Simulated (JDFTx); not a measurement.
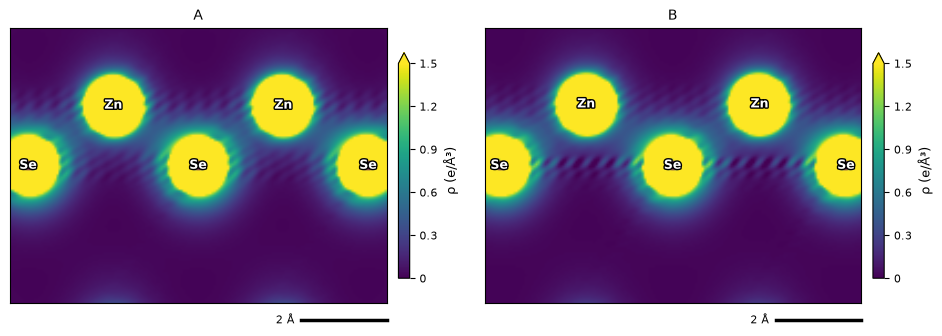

ZnSe. The valence charge density (pseudo) of two cells that differ in size, on the (11̄0) plane of each (indices in the axes of the calculation cell), at one length scale and on one colour scale: B has 23.7 Å³ an atom and A 22.3.

The calculation used Kohn-Sham DFT of a periodic cell, LDA, PseudoDojo-SR-LDA-0.4.1-standard (JDFTx 1.7.0 (patched build)).

In a pseudopotential calculation such maps are meaningful between the atoms, not at the nuclei.

The larger cell:

```
Se Zn
1.0
     0.00000    2.87109    2.87109
     2.87109    0.00000    2.87109
     2.87109    2.87109    0.00000
Se Zn
1 1
Direct
  0.75000 0.75000 0.75000
  0.00000 0.00000 0.00000
```

The smaller cell: a = 3.981 Å, b = 3.981 Å, c = 3.981 Å, α = 60.00°, β = 60.00°, γ = 60.00°.

What does the compression do to the bonding and the properties?

Answer. From the larger cell to the smaller, Zn–Se goes from 2.49 to 2.44 Å, and the density at its midpoint from 0.44 to 0.47 e/Å³; the Kohn–Sham gap goes from 0.88 eV to 1.1 eV.

Run times: of two timed runs behind this (LDA equation of state; inputs of 2 atoms), the shorter needed 2.8 min of wall time and the longer 2.9 min, on one thread of Arm Neoverse V1. Launch command: `jdftx -c 1 -i ZnSe.in -o ZnSe.out`. The hosts were shared, so the times are rough.
